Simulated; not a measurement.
## Phonon calculation of LiH (part 1 of 2)

- system: LiH (Fm-3m, 2 atoms in the cell)
- method: DFT, PBEsol, paw_fr, spin-orbit coupling

The structure derives from an entry of the Crystallography Open Database. Figures and captions count atoms from 1; the log counts them from 0 in places.

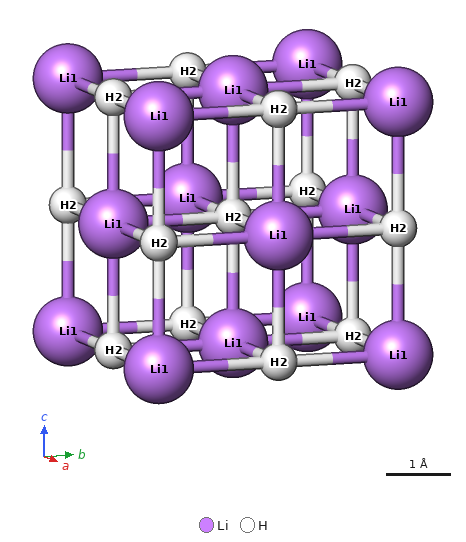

**Figure 1.** The structure (ball-and-stick view of the cell 4 times as large as that of the calculation, set on its symmetry axes, seen slightly off an axis; atoms are numbered from 1 in the order of the input).

Input:
```yaml
crystal:
  lattice:
    - [0.0, 2.00355414877, 2.00355414877]
    - [2.00355414877, 0.0, 2.00355414877]
    - [2.00355414877, 2.00355414877, 0.0]
  atoms:
    - { symbol: Li, position: [0.0, 0.0, 0.0] }
    - { symbol: H, position: [0.5, 0.5, 0.5] }
kpoints:
  mp_grid: { grid: [8, 8, 8] }
scf:
  occupations: { method: fixed }
  lower_state_search: "off"
  mixing: { algorithm: msr1, beta: 0.05 }
hamiltonian:
  xc: pbesol
  pseudopotentials: { kind: paw_fr }
phonons:
  qmesh: [2, 2, 2]
  qpath:
    path:
      - [0.0, 0.0, 0.0]
      - [0.5, 0.0, 0.5]
      - [0.625, 0.25, 0.625]
      - [0.375, 0.375, 0.75]
      - [0.0, 0.0, 0.0]
      - [0.5, 0.5, 0.5]
      - [0.5, 0.25, 0.75]
      - [0.5, 0.0, 0.5]
    npoints: 6
  temperatures: { t_min: 0, t_max: 1000, t_step: 100 }
magnetization:
  noncollinear: true
  spin_orbit: true
```

Command:
```bash
dft run input.yaml --threads 1 --pin off --max-ram 3072MiB --backend cpu --events-out ev --progress --plain --runs-dir out
```

Output:
```
Engine: dft, x86_64-unknown-linux-gnu
Pseudopotentials: kind: paw_fr
Pseudopotential: Li, paw_fr, valence charge 3, recommended cutoff 420 eV (normal), Li.paw#standard-fr
Pseudopotential: H, paw_fr, valence charge 1, recommended cutoff 420 eV (normal), H.paw#standard-fr
Functional definition: PBEsol
  exchange = pbesol_x
  correlation = pbesol_c
non-collinear run that drives no moment, with spin-orbit: no starting moment large enough to seed its density (crystal.atoms[].spin), no starting occupations that ask for one, no magnetisation constraint and no magnetic field, so the semilocal B_xc is pinned to zero
Crystal: 4 atoms, lattice volume = 32.171 Å³
Basis set: ecut = 420 eV, 633 PW (Γ), FFT grids on a1, a2, −a1+a2+a3, exchange–correlation on 40×40×54 points (8 copies of the dense FFT grid, shifted against one another)
Bands: 16, of which v1, the nominal top of the filled ones, is band 8 counted from 1 (7 counted from 0)
Symmetry: 32 space group operations + 32 with time reversal
k-points: 39 of 256
Projection manifold: j_resolved (fully-relativistic pseudo-atomic orbitals)
Non-local potential: Li, projectors of the file, l = 0: 3, l = 1: 4, l = 2: 2
Non-local potential: H, projectors of the file, l = 0: 2, l = 1: 2
PAW form: soft (Blöchl's): semilocal exchange-correlation on the pseudo side does not see the compensation charge
PAW one-centre angular grid: Li, 110 points (default); XC on 64 Gauss nodes
PAW one-centre angular grid: H, 110 points (default); XC on 64 Gauss nodes
Initial density: handed on by an earlier stage of this run
Initial wavefunctions: those handed on with the density
Functional: x = pbesol(κ = 0.804, μ = 0.12345679012345678), c = pbesol(β = 0.046)
SCF iter   1: F=—  HF=-439.003198 eV  |F-HF|=—  |Δ(HF+E_count)|=         —  Δρ=7.91e-8  dr2=1.61e-12  dr2_m=0.00e0 (ungated)  ethr=7.81e-12  |M|=0.00e0 ∫|m|=0.00e0 μB  |m|>n=0.0e0 m-floor=0.0e0 τ_xc=0.0e0  β_m=0.05  ⟨swp⟩=2.7  Hψ=1109  notcnv=0
preconditioner: auto → none  [insulator: Δε(μ)=2.746 eV  Ē_g=10.479 eV  n_scr=2 (ndim 8)  ℏωp=13.1 eV  f_vac=0.000  ε∞_Penn≈2.6]
SCF iter   2: F=-439.003198 eV  HF=-439.003198 eV  |F-HF|=9.66e-13  |Δ(HF+E_count)|=  5.68e-14  Δρ=7.36e-8  dr2=1.40e-12  dr2_m=0.00e0 (ungated)  ethr=1.00e-12  |M|=0.00e0 ∫|m|=0.00e0 μB  |m|>n=0.0e0 m-floor=0.0e0 τ_xc=0.0e0  ⟨swp⟩=2.0  Hψ=586  notcnv=0
SCF 1 converged in 2 iterations: F = -439.003198 eV  dr2 = 1.40e-12
  greatest PAW one-centre occupation: 1.000 electrons in one spin orbital (limit 2), on the Li atom at site 2 (counted from 0), in its partial waves of l = 0
Crystal: 2 atoms, lattice volume = 16.085 Å³
Basis set: ecut = 420 eV, 331 PW (Γ), exchange–correlation on 40×40×40 points (8 copies of the dense FFT grid, shifted against one another)
Bands: 12, of which v1, the nominal top of the filled ones, is band 4 counted from 1 (3 counted from 0)
Symmetry: 48 space group operations + 48 with time reversal
k-points: 59 of 512 (irreducible under 8 space group operations + 8 anti-unitary, time reversal used)
Projection manifold: j_resolved (fully-relativistic pseudo-atomic orbitals)
Initial density: read from a saved state, or passed on in memory by an earlier SCF of this step, an earlier step, the calling program or the single point that the run made first
Initial wavefunctions: pseudopotential atomic-orbital guess
iter 1 solved again at ethr=2.97e-10 eV; its pass at ethr=3.10e-3 eV (dr2=1.19e-8 eV) is discarded
SCF iter   1: F=—  HF=-219.501599 eV  |F-HF|=—  |Δ(HF+E_count)|=         —  Δρ=7.62e-8  dr2=7.86e-13  dr2_m=0.00e0 (ungated)  ethr=2.97e-10  |M|=0.00e0 ∫|m|=0.00e0 μB  |m|>n=0.0e0 m-floor=0.0e0 τ_xc=0.0e0  β_m=0.05  ⟨swp⟩=3.1  Hψ=2476  notcnv=0  defer=216
preconditioner: auto → none  [insulator: Δε(μ)=2.746 eV  Ē_g=14.042 eV  n_scr=0 (ndim 8)  ℏωp=13.1 eV  f_vac=0.000  ε∞_Penn≈1.9]
SCF iter   2: F=-219.501599 eV  HF=-219.501599 eV  |F-HF|=4.55e-13  |Δ(HF+E_count)|=  2.64e-10  Δρ=7.17e-8  dr2=6.94e-13  dr2_m=0.00e0 (ungated)  ethr=1.00e-12  |M|=0.00e0 ∫|m|=0.00e0 μB  |m|>n=0.0e0 m-floor=0.0e0 τ_xc=0.0e0  ⟨swp⟩=6.0  Hψ=1427  notcnv=0
SCF 2 converged in 2 iterations: F = -219.501599 eV  dr2 = 6.94e-13
  greatest PAW one-centre occupation: 1.000 electrons in one spin orbital (limit 2), on the Li atom at site 0 (counted from 0), in its partial waves of l = 0
DFPT response loops at Γ: preconditioner auto → none (the input reference at scf.mixing.eps_inf says where Resta's filter doesn't serve); β = 0.05; Broyden in place of MSR1
── the response to a field inside a basis, on 14×14×14 k-points: an SCF that follows is theirs, and a resumed run solves both again ──
Bands: 5, of which v1, the nominal top of the filled ones, is band 4 counted from 1 (3 counted from 0)
k-points: 280 of 2744 (irreducible under 12 space group operations + 12 anti-unitary)
Projection manifold: j_resolved (fully-relativistic pseudo-atomic orbitals)
Initial wavefunctions: pseudopotential atomic-orbital guess (no wavefunctions were taken with the density)
Eigensolver: Dense (280 Hₖ)
SCF iter   1: F=—  HF=-219.502264 eV  |F-HF|=—  |Δ(HF+E_count)|=         —  Δρ=2.56e-4  dr2=1.25e-6  dr2_m=0.00e0 (ungated)  ethr=1.00e-1  |M|=0.00e0 ∫|m|=0.00e0 μB  |m|>n=0.0e0 m-floor=0.0e0 τ_xc=0.0e0  β_m=0.05
preconditioner: auto → none  [insulator: Δε(μ)=2.964 eV  Ē_g=8.982 eV  n_scr=0 (ndim 8)  ℏωp=13.1 eV  f_vac=0.000  ε∞_Penn≈3.1]
SCF iter   2: F=—  HF=-219.502264 eV  |F-HF|=—  |Δ(HF+E_count)|=   3.22e-7  Δρ=2.43e-4  dr2=1.14e-6  dr2_m=0.00e0 (ungated)  ethr=3.14e-8  |M|=0.00e0 ∫|m|=0.00e0 μB  |m|>n=0.0e0 m-floor=0.0e0 τ_xc=0.0e0  β_m=0.53
SCF iter   3: F=-219.502267 eV  HF=-219.502267 eV  |F-HF|=8.33e-11  |Δ(HF+E_count)|=   3.11e-6  Δρ=2.28e-6  dr2=5.13e-10  dr2_m=0.00e0 (ungated)  ethr=2.84e-8  |M|=0.00e0 ∫|m|=0.00e0 μB  |m|>n=0.0e0 m-floor=0.0e0 τ_xc=0.0e0
SCF 1 converged in 3 iterations: F = -219.502267 eV  dr2 = 5.13e-10
DFPT response loops at Γ: mixed as the last ones told, above
Symmetry: 2 space group operations + 2 with time reversal
k-points: 78 of 256 (time reversal used)
Projection manifold: j_resolved (fully-relativistic pseudo-atomic orbitals)
iter 1 solved again at ethr=4.05e-8 eV; its pass at ethr=3.10e-3 eV (dr2=3.24e-6 eV) is discarded
SCF iter   1: F=—  HF=-439.003192 eV  |F-HF|=—  |Δ(HF+E_count)|=         —  Δρ=8.02e-5  dr2=3.22e-6  dr2_m=0.00e0 (ungated)  ethr=4.05e-8  |M|=0.00e0 ∫|m|=0.00e0 μB  |m|>n=0.0e0 m-floor=0.0e0 τ_xc=0.0e0  β_m=0.05  ⟨swp⟩=2.1  Hψ=7378  notcnv=0  defer=296
preconditioner: auto → none  [insulator: Δε(μ)=2.746 eV  Ē_g=10.481 eV  n_scr=2 (ndim 8)  ℏωp=13.1 eV  f_vac=0.000  ε∞_Penn≈2.6]
SCF iter   2: F=—  HF=-439.003192 eV  |F-HF|=—  |Δ(HF+E_count)|=   7.78e-8  Δρ=7.49e-5  dr2=2.73e-6  dr2_m=0.00e0 (ungated)  ethr=4.02e-8  |M|=0.00e0 ∫|m|=0.00e0 μB  |m|>n=0.0e0 m-floor=0.0e0 τ_xc=0.0e0  β_m=0.34  ⟨swp⟩=1.0  Hψ=988  notcnv=0  defer=262
SCF iter   3: F=—  HF=-439.003191 eV  |F-HF|=—  |Δ(HF+E_count)|=   9.50e-7  Δρ=1.36e-5  dr2=2.49e-8  dr2_m=0.00e0 (ungated)  ethr=3.41e-8  |M|=0.00e0 ∫|m|=0.00e0 μB  |m|>n=0.0e0 m-floor=0.0e0 τ_xc=0.0e0  β_m=0.59  ⟨swp⟩=2.0  Hψ=1214  notcnv=0  defer=260
SCF iter   4: F=—  HF=-439.003191 eV  |F-HF|=—  |Δ(HF+E_count)|=   1.53e-7  Δρ=5.22e-6  dr2=2.13e-9  dr2_m=0.00e0 (ungated)  ethr=3.12e-10  |M|=0.00e0 ∫|m|=0.00e0 μB  |m|>n=0.0e0 m-floor=0.0e0 τ_xc=0.0e0  β_m=0.68  ⟨swp⟩=2.1  Hψ=1380  notcnv=0  defer=260
SCF iter   5: F=-439.003191 eV  HF=-439.003191 eV  |F-HF|=5.31e-11  |Δ(HF+E_count)|=   1.95e-9  Δρ=6.74e-7  dr2=2.24e-11  dr2_m=0.00e0 (ungated)  ethr=1.00e-12  |M|=0.00e0 ∫|m|=0.00e0 μB  |m|>n=0.0e0 m-floor=0.0e0 τ_xc=0.0e0  ⟨swp⟩=1.9  Hψ=3447  notcnv=0
SCF 2 converged in 5 iterations: F = -439.003191 eV  dr2 = 2.24e-11
Projection manifold: j_resolved (fully-relativistic pseudo-atomic orbitals)
iter 1 solved again at ethr=1.14e-7 eV; its pass at ethr=3.10e-3 eV (dr2=9.12e-6 eV) is discarded
SCF iter   1: F=—  HF=-439.003194 eV  |F-HF|=—  |Δ(HF+E_count)|=         —  Δρ=1.71e-4  dr2=9.10e-6  dr2_m=0.00e0 (ungated)  ethr=1.14e-7  |M|=0.00e0 ∫|m|=0.00e0 μB  |m|>n=0.0e0 m-floor=0.0e0 τ_xc=0.0e0  β_m=0.05  ⟨swp⟩=2.1  Hψ=7324  notcnv=0  defer=296
SCF iter   2: F=—  HF=-439.003194 eV  |F-HF|=—  |Δ(HF+E_count)|=   7.59e-7  Δρ=1.61e-4  dr2=7.97e-6  dr2_m=0.00e0 (ungated)  ethr=1.14e-7  |M|=0.00e0 ∫|m|=0.00e0 μB  |m|>n=0.0e0 m-floor=0.0e0 τ_xc=0.0e0  β_m=0.41  ⟨swp⟩=1.0  Hψ=988  notcnv=0  defer=262
SCF iter   3: F=—  HF=-439.003191 eV  |F-HF|=—  |Δ(HF+E_count)|=   2.30e-6  Δρ=1.33e-5  dr2=4.92e-8  dr2_m=0.00e0 (ungated)  ethr=9.96e-8  |M|=0.00e0 ∫|m|=0.00e0 μB  |m|>n=0.0e0 m-floor=0.0e0 τ_xc=0.0e0  β_m=0.55  ⟨swp⟩=1.9  Hψ=1232  notcnv=0  defer=260
SCF iter   4: F=—  HF=-439.003192 eV  |F-HF|=—  |Δ(HF+E_count)|=   5.66e-7  Δρ=4.27e-6  dr2=2.48e-9  dr2_m=0.00e0 (ungated)  ethr=6.16e-10  |M|=0.00e0 ∫|m|=0.00e0 μB  |m|>n=0.0e0 m-floor=0.0e0 τ_xc=0.0e0  β_m=0.60  ⟨swp⟩=1.9  Hψ=1250  notcnv=0  defer=260
SCF iter   5: F=—  HF=-439.003192 eV  |F-HF|=—  |Δ(HF+E_count)|=  5.55e-11  Δρ=8.61e-7  dr2=7.93e-11  dr2_m=0.00e0 (ungated)  ethr=3.10e-11  |M|=0.00e0 ∫|m|=0.00e0 μB  |m|>n=0.0e0 m-floor=0.0e0 τ_xc=0.0e0  β_m=0.72  ⟨swp⟩=1.1  Hψ=1008  notcnv=0  defer=260
SCF iter   6: F=-439.003192 eV  HF=-439.003192 eV  |F-HF|=3.41e-13  |Δ(HF+E_count)|=  3.26e-11  Δρ=6.91e-8  dr2=4.79e-13  dr2_m=0.00e0 (ungated)  ethr=1.00e-12  |M|=0.00e0 ∫|m|=0.00e0 μB  |m|>n=0.0e0 m-floor=0.0e0 τ_xc=0.0e0  ⟨swp⟩=3.0  Hψ=2808  notcnv=0
SCF 3 converged in 6 iterations: F = -439.003192 eV  dr2 = 4.79e-13
Basis set: ecut = 420 eV, 663 PW (Γ), FFT grids on a1, a2, −a2+a3, exchange–correlation on 40×40×72 points (8 copies of the dense FFT grid, shifted against one another)
Symmetry: 24 space group operations + 24 with time reversal
k-points: 35 of 256
Projection manifold: j_resolved (fully-relativistic pseudo-atomic orbitals)
SCF iter   1: F=—  HF=-439.003198 eV  |F-HF|=—  |Δ(HF+E_count)|=         —  Δρ=6.68e-8  dr2=1.24e-12  dr2_m=0.00e0 (ungated)  ethr=7.81e-12  |M|=0.00e0 ∫|m|=0.00e0 μB  |m|>n=0.0e0 m-floor=0.0e0 τ_xc=0.0e0  β_m=0.05  ⟨swp⟩=2.9  Hψ=1027  notcnv=0
preconditioner: auto → none  [insulator: Δε(μ)=2.746 eV  Ē_g=10.558 eV  n_scr=2 (ndim 8)  ℏωp=13.1 eV  f_vac=0.000  ε∞_Penn≈2.5]
SCF iter   2: F=-439.003198 eV  HF=-439.003198 eV  |F-HF|=3.98e-13  |Δ(HF+E_count)|=  1.71e-13  Δρ=6.29e-8  dr2=1.10e-12  dr2_m=0.00e0 (ungated)  ethr=1.00e-12  |M|=0.00e0 ∫|m|=0.00e0 μB  |m|>n=0.0e0 m-floor=0.0e0 τ_xc=0.0e0  ⟨swp⟩=1.0  Hψ=386  notcnv=0
SCF 4 converged in 2 iterations: F = -439.003198 eV  dr2 = 1.10e-12
Projection manifold: j_resolved (fully-relativistic pseudo-atomic orbitals)
iter 1 solved again at ethr=1.18e-8 eV; its pass at ethr=3.10e-3 eV (dr2=9.48e-7 eV) is discarded
```

The run behind this needed 58 s on one thread of Intel Xeon Platinum 8259CL (Skylake/Cascade Lake), with a peak memory of 0.67 GiB. The host was shared with other jobs. The program was a development build.
